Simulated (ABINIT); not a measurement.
# Phonon calculation, with input and output: TiNb (part 1 of 2)

The run: phonon calculation of TiNb (2 atoms in the cell). Method and program: Kohn-Sham DFT of a periodic cell, LDA, PseudoDojo NC SR LDA v0.4.1 standard, no spin polarisation (ABINIT 10.8.3).

The structure derives from a Materials Project entry.

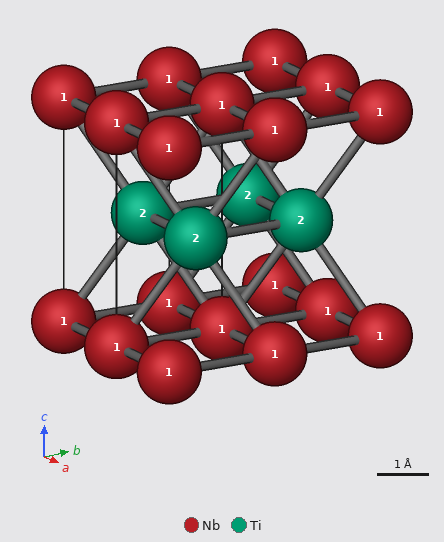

Fig. 1: The structure as given in the input (ball-and-stick view of the cell of the calculation, repeated 2 × 2 × 1, seen slightly off an axis; atoms are numbered from 1 in the order of the input). An atom can appear more than once, as a periodic image.

### Input
```
# Datasets
ndtset 2

# Pseudopotentials
pp_dirpath "./"
pseudos "Nb.upf, Ti.upf"

# Structure
acell 2.7771982982 2.7771982982 4.5219665 Angstrom
rprim
     0.5798976044    -0.8146893693     0.0000000000
     0.5798976044     0.8146893693     0.0000000000
     0.0000000000     0.0000000000     1.0000000000
ntypat 2
znucl 41 22
natom 2
typat 1 2
chkprim 0
chksymtnons 0
tolsym 1.0e-6
xred
            0.0            0.0            0.0
            1/2            1/2            1/2

# Plane-wave basis
ecut 42.0
ecutsm 0.5

# k points
ngkpt 12 12 8
nshiftk 1
shiftk 0.0 0.0 0.0

# Exchange and correlation
ixc 7

# Bands and occupations
nband 21
occopt 3
tsmear 0.2 eV

# SCF cycle
nstep 80

# Output
prteig 0
prtebands 0
prtwf 0
prtden 0
prtpot 0

# Dataset 1: ground state
kptopt1 1
tolvrs1 1.0e-15
prtwf1 1
tolwfr1 1.0e-14
nbdbuf1 4
nline1 6

# Dataset 2: response at q = 0 to atomic displacements
rfphon2 1
rfatpol2 1 2
rfdir2 1 1 1
getwfk2 1
kptopt2 2
nqpt2 1
qpt2 0.0 0.0 0.0
tolvrs2 1.0e-8
```

### File mrgddb.in
```
merged_DDB
TiNb
2
runo_DS1_DDB
runo_DS2_DDB
```

### File anaddb.abi
```
ddb_filepath "merged_DDB"
output_file "anaddb.abo"
outdata_prefix "ana"
asr 2
chneut 0
dipdip 0
dieflag 0
enunit 0
eivec 1
nph1l 1
qph1l 0.0 0.0 0.0 1.0
```

Launch command:
```bash
mpirun --bind-to none -np 4 abinit run.abi > log 2>&1
mrgddb < mrgddb.in > mrgddb.log 2>&1
anaddb anaddb.abi > anaddb.log 2>&1
```

### Log
```
.Version 10.8.3 of ABINIT
 DATASET    1 : space group Cm m m (# 65); Bravais oC (1-face-center ortho.)
================================================================================
 Values of the parameters that define the memory need for DATASET  1.
     intxc =       0    ionmov =       0      iscf =       7    lmnmax =       6
     lnmax =       6     mgfft =      50  mpssoang =       3    mqgrid =    3001
     natom =       2  nloc_mem =       1    nspden =       1   nspinor =       1
    nsppol =       1      nsym =       8    n1xccc =    2501    ntypat =       2
    occopt =       3   xclevel =       1
       mpw =        2911          nfft =       51200          nkpt =         215
================================================================================
================================================================================

 DATASET    2 : space group Cm m m (# 65); Bravais oC (1-face-center ortho.)
================================================================================
 Values of the parameters that define the memory need for DATASET  2 (RF).
     intxc =       0      iscf =       7    lmnmax =       6     lnmax =       6
     mgfft =      50  mpssoang =       3    mqgrid =    3001     natom =       2
  nloc_mem =       1    nspden =       1   nspinor =       1    nsppol =       1
      nsym =       8    n1xccc =    2501    ntypat =       2    occopt =       3
   xclevel =       1
      nfft =       51200          nkpt =         580
================================================================================
================================================================================

--------------------------------------------------------------------------------
------------- Echo of variables that govern the present computation ------------
--------------------------------------------------------------------------------
 -outvars: echo values of preprocessed input variables --------
            acell      5.2481441809E+00  5.2481441809E+00  8.5452782355E+00 Bohr
              amu      9.29063800E+01  4.78800000E+01
          chkprim           0
      chksymtnons           0
             ecut      4.20000000E+01 Hartree
           ecutsm      5.00000000E-01 Hartree
           getwfk1          0
           getwfk2          1
                       outvar_i_n : Printing only first  50 k-points.
              ixc           7
           jdtset        1    2
                       outvar_i_n : Printing only first  50 k-points.
           kptopt1          1
           kptopt2          2
         kptrlatt       12    0    0      0   12    0      0    0    8
          kptrlen      6.29777302E+01
            natom           2
            nband1         21
            nband2         21
           nbdbuf1          4
           nbdbuf2          2
           ndtset           2
            ngfft          32      32      50
             nkpt1        215
             nkpt2        580
            nline1          6
            nline2          4
             nqpt1          0
             nqpt2          1
            nstep          80
             nsym           8
           ntypat           2
                       prtocc : prtvol=0, do not print more k-points.
                       prtocc : prtvol=0, do not print more k-points.
           occopt           3
        optdriver1          0
        optdriver2          1
           prtden           0
        prtebands           0
           prteig           0
            prtwf1          1
            prtwf2          0
           rfphon1          0
           rfphon2          1
            rprim      5.7989760440E-01 -8.1468936930E-01  0.0000000000E+00
                       5.7989760440E-01  8.1468936930E-01  0.0000000000E+00
                       0.0000000000E+00  0.0000000000E+00  1.0000000000E+00
          spgroup          65
           tolsym      1.00000000E-06
           tolvrs1     1.00000000E-15
           tolvrs2     1.00000000E-08
           tolwfr1     1.00000000E-14
           tolwfr2     0.00000000E+00
           tsmear      7.34986444E-03 Hartree
            typat      1  2
                       outvars : Printing only first  50 k-points.
           xangst      0.0000000000E+00  0.0000000000E+00  0.0000000000E+00
                       1.6104906401E+00  0.0000000000E+00  2.2609832500E+00
            xcart      0.0000000000E+00  0.0000000000E+00  0.0000000000E+00
                       3.0433862381E+00  0.0000000000E+00  4.2726391178E+00
             xred      0.0000000000E+00  0.0000000000E+00  0.0000000000E+00
                       5.0000000000E-01  5.0000000000E-01  5.0000000000E-01
            znucl       41.00000   22.00000

================================================================================

 chkinp: Checking input parameters for consistency, jdtset=   1.

 chkinp: Checking input parameters for consistency, jdtset=   2.

================================================================================
== DATASET  1 ==================================================================

--- !DatasetInfo
iteration_state: {dtset: 1, }
dimensions: {natom: 2, nkpt: 215, mband: 21, nsppol: 1, nspinor: 1, nspden: 1, mpw: 2911, }
cutoff_energies: {ecut:  42.0, pawecutdg:  -1.0, }
electrons: {nelect:   2.50000000E+01, charge:   0.00000000E+00, occopt:   3.00000000E+00, tsmear:   7.34986444E-03, }
meta: {optdriver: 0, ionmov: 0, optcell: 0, iscf: 7, paral_kgb: 0, }
...

 Exchange-correlation functional for the present dataset will be:
  LDA: Perdew-Wang 92 LSD fit to Ceperley-Alder data - ixc=7
  J.P.Perdew and Y.Wang, PRB 45, 13244 (1992)

 Real(R)+Recip(G) space primitive vectors, cartesian coordinates (Bohr,Bohr^-1):
 R(1)=  3.0433862 -4.2756073  0.0000000  G(1)=  0.1642907 -0.1169425  0.0000000
 R(2)=  3.0433862  4.2756073  0.0000000  G(2)=  0.1642907  0.1169425  0.0000000
 R(3)=  0.0000000  0.0000000  8.5452782  G(3)=  0.0000000  0.0000000  0.1170237
 Unit cell volume ucvol=  2.2238786E+02 bohr^3
 Angles (23,13,12)=  9.00000000E+01  9.00000000E+01  1.09113318E+02 degrees

 getcut: wavevector=  0.0000  0.0000  0.0000  ngfft=  32  32  50
         ecut(hartree)=     42.000   => boxcut(ratio)=   2.00564

--- Pseudopotential description ------------------------------------------------
- pspini: atom type   1  psp file is ./Nb.upf
  41.00000  13.00000  180309                  znucl, zion, pspdat
12 -1012 2 -1 1640                            pspcod,pspxc,lmax,lloc,mmax
     nproj     2     2     2

- pspini: atom type   2  psp file is ./Ti.upf
  22.00000  12.00000  180309                  znucl, zion, pspdat
12 -1012 2 -1 1568                            pspcod,pspxc,lmax,lloc,mmax
     nproj     2     2     2

   7.61524020E+02                                ecore*ucvol(ha*bohr**3)
--------------------------------------------------------------------------------

================================================================================

--- !BeginCycle
iteration_state: {dtset: 1, }
solver: {iscf: 7, nstep: 80, nline: 6, wfoptalg: 0, }
tolerances: {tolwfr: 1.00E-14, tolvrs: 1.00E-15, }
...

     iter   Etot(hartree)      deltaE(h)  residm     vres2
 ETOT  1  -121.44702862358    -1.214E+02 5.714E-02 2.034E+03
 ETOT  2  -120.24730470988     1.200E+00 1.346E-04 1.423E+04
 ETOT  3  -121.69116854916    -1.444E+00 8.795E-03 2.910E+01
 ETOT  4  -121.69487339564    -3.705E-03 1.017E-04 2.595E+01
 ETOT  5  -121.69716282762    -2.289E-03 3.033E-05 7.551E+00
 ETOT  6  -121.69795637079    -7.935E-04 3.915E-06 3.204E-03
 ETOT  7  -121.69795719390    -8.231E-07 1.885E-08 1.986E-04
 ETOT  8  -121.69795719324     6.604E-10 5.922E-10 1.897E-04
 ETOT  9  -121.69795721456    -2.132E-08 8.018E-11 1.382E-06
 ETOT 10  -121.69795721470    -1.388E-10 9.926E-13 5.754E-08
 ETOT 11  -121.69795721471    -6.693E-12 3.800E-14 6.596E-11
 ETOT 12  -121.69795721471     8.669E-13 9.990E-15 1.224E-12
 ETOT 13  -121.69795721471    -1.364E-12 9.996E-15 1.541E-13
 ETOT 14  -121.69795721471     1.265E-12 9.789E-15 1.917E-14
 ETOT 15  -121.69795721470     4.405E-13 9.659E-15 1.405E-16

 At SCF step   15  max residual=  9.66E-15 < tolwfr=  1.00E-14 AND vres2   =  1.41E-16 < tolvrs=  1.00E-15 =>converged.

 Cartesian components of stress tensor (hartree/bohr^3)
  sigma(1 1)= -2.31237502E-05  sigma(3 2)=  0.00000000E+00
  sigma(2 2)= -3.53935773E-05  sigma(3 1)=  0.00000000E+00
  sigma(3 3)= -2.36402850E-05  sigma(2 1)=  0.00000000E+00

--- !ResultsGS
iteration_state: {dtset: 1, }
comment   : Summary of ground state results
lattice_vectors:
- [  3.0433862,  -4.2756073,   0.0000000, ]
- [  3.0433862,   4.2756073,   0.0000000, ]
- [  0.0000000,   0.0000000,   8.5452782, ]
lattice_lengths: [   5.24814,    5.24814,    8.54528, ]
lattice_angles: [ 90.000,  90.000, 109.113, ] # degrees, (23, 13, 12)
lattice_volume:   2.2238786E+02
convergence: {deltae:  4.405E-13, res2:  1.405E-16, residm:  9.659E-15, diffor: null, }
etotal    :  -1.21697957E+02
entropy   :   0.00000000E+00
fermie    :   4.75800784E-01
cartesian_stress_tensor: # hartree/bohr^3
- [ -2.31237502E-05,   0.00000000E+00,   0.00000000E+00, ]
- [  0.00000000E+00,  -3.53935773E-05,   0.00000000E+00, ]
- [  0.00000000E+00,   0.00000000E+00,  -2.36402850E-05, ]
pressure_GPa:   8.0572E-01
xred      :
- [  0.0000E+00,   0.0000E+00,   0.0000E+00, Nb]
- [  5.0000E-01,   5.0000E-01,   5.0000E-01, Ti]
cartesian_forces: # hartree/bohr
- [ -0.00000000E+00,  -0.00000000E+00,  -0.00000000E+00, ]
- [ -0.00000000E+00,  -0.00000000E+00,  -0.00000000E+00, ]
force_length_stats: {min:   0.00000000E+00, max:   0.00000000E+00, mean:   0.00000000E+00, }
...

 Integrated electronic density in atomic spheres:
 ------------------------------------------------
 Atom  Sphere_radius  Integrated_density
    1        2.00000          9.50429093
    2        2.00000          9.58982759
================================================================================

 ----iterations are completed or convergence reached----

 Mean square residual over all n,k,spin=   18.789E-16; max=  96.592E-16
 reduced coordinates (array xred) for    2 atoms
       0.000000000000      0.000000000000      0.000000000000
       0.500000000000      0.500000000000      0.500000000000
 rms dE/dt=  0.0000E+00; max dE/dt=  0.0000E+00; dE/dt below (all hartree)
    1       0.000000000000      0.000000000000      0.000000000000
    2       0.000000000000      0.000000000000      0.000000000000

 cartesian coordinates (angstrom) at end:
    1      0.00000000000000     0.00000000000000     0.00000000000000
    2      1.61049064006994     0.00000000000000     2.26098325000000

 cartesian forces (hartree/bohr) at end:
    1     -0.00000000000000    -0.00000000000000    -0.00000000000000
    2     -0.00000000000000    -0.00000000000000    -0.00000000000000
 frms,max,avg= 0.0000000E+00 0.0000000E+00   0.000E+00  0.000E+00  0.000E+00 h/b
```

Cost: the LDA phonon run behind this took 9 min (wall time) on 4 MPI ranks of Arm Neoverse V2. The host was shared, so the time is rough.
